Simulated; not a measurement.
# A sum rule for PbO

Litharge (PbO), tetragonal, space group P4/nmm (No. 129); a = 3.990 Å and c = 5.010 Å. The run used r²SCAN, from independent transitions between the bands, on a mesh of 8 × 8 × 6 k-points, with Gaussian lines of 0.17 eV full width. The field points along the optic axis.

All transitions between bands add to the electrons' share of the dielectric constant, ε∞, each weighted by the inverse of its energy.

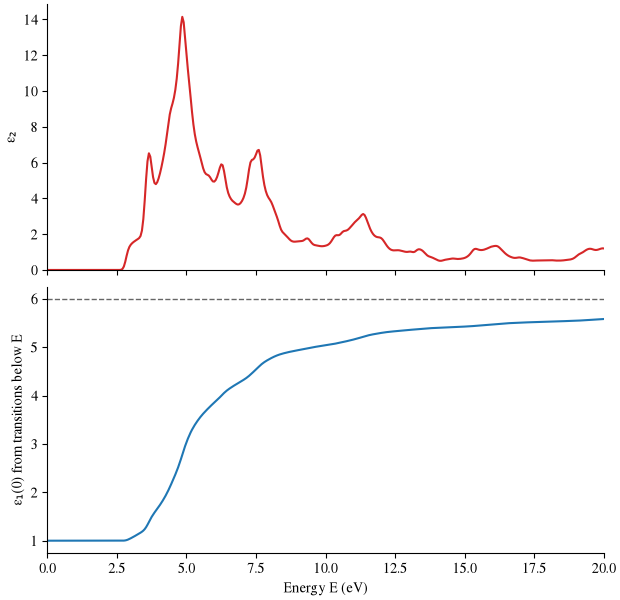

The lower curve adds up the transitions by ε₁(0) = 1 + (2/π) ∫ ε₂(E)/E dE, from zero to the energy on the axis. The dashed line marks where the run's own curve of ε₁ starts, 5.99. Half of what exceeds 1 is reached at 5.4 eV; transitions above 8 eV add 1.23. The integral ends at 5.58; the missing 0.41 belongs to transitions beyond the plot. Weighted with E instead of 1/E, the same integral counts electrons: up to 20 eV it comes to 6.6 electrons for each PbO.

Without local fields ε∞ as a rule comes out larger than with them. Excitons are missing, so measured absorption is stronger near its onset. Two errors of the gap work against each other: r²SCAN as a rule makes it too small, and leaving out spin–orbit coupling, which is sizeable for Pb, as a rule makes it too large.

Values given without a source come from calculations.

Measured cost: 38 s on 4 threads of Arm Neoverse V2, shared host (SCF and optical response, r2SCAN, PbO, 4 atoms, k-mesh 6×6×5, cutoff 500 eV, dense mesh 8×8×6).
